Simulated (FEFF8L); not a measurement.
# Bi: extended fine structure at the L₃ edge

Bismuth (Bi) in the trigonal space group R3̄m; a = 4.535 Å and c = 11.814 Å. The EXAFS of the Bi atoms was computed with FEFF from the structure: scattering paths within 6.3 Å, amplitude factor 0.9. Left: the oscillations, weighted by k². Right: the size of their Fourier transform over k from 3 to 14.5 1/Å. Ticks at the foot mark the neighbours' distances.

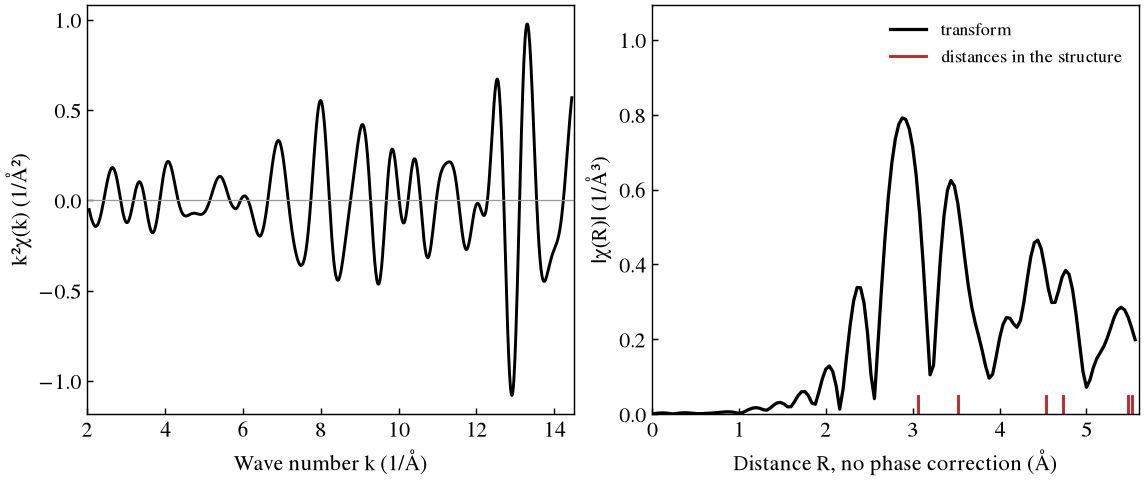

The nearest neighbours are three Bi at 3.06 Å, three Bi at 3.52 Å, six Bi at 4.54 Å and six Bi at 4.73 Å. The transform's peaks needn't stand at these distances: no phase correction is made, shells interfere, scattering over several neighbours adds peaks of its own, and a heavy neighbour alone can give two peaks. The highest peak lies at 2.89 Å. The curves are for 20 K; the thermal damping follows a Debye model with 110 K, an assumed value. As all pairs share one Debye temperature, stiff bonds come out too soft and soft ones too stiff.

Cost of the run (FEFF8L, EXAFS paths, Bi, core hole full): 4.2 s of wall time on 1 thread of Arm Neoverse N1, shared host.
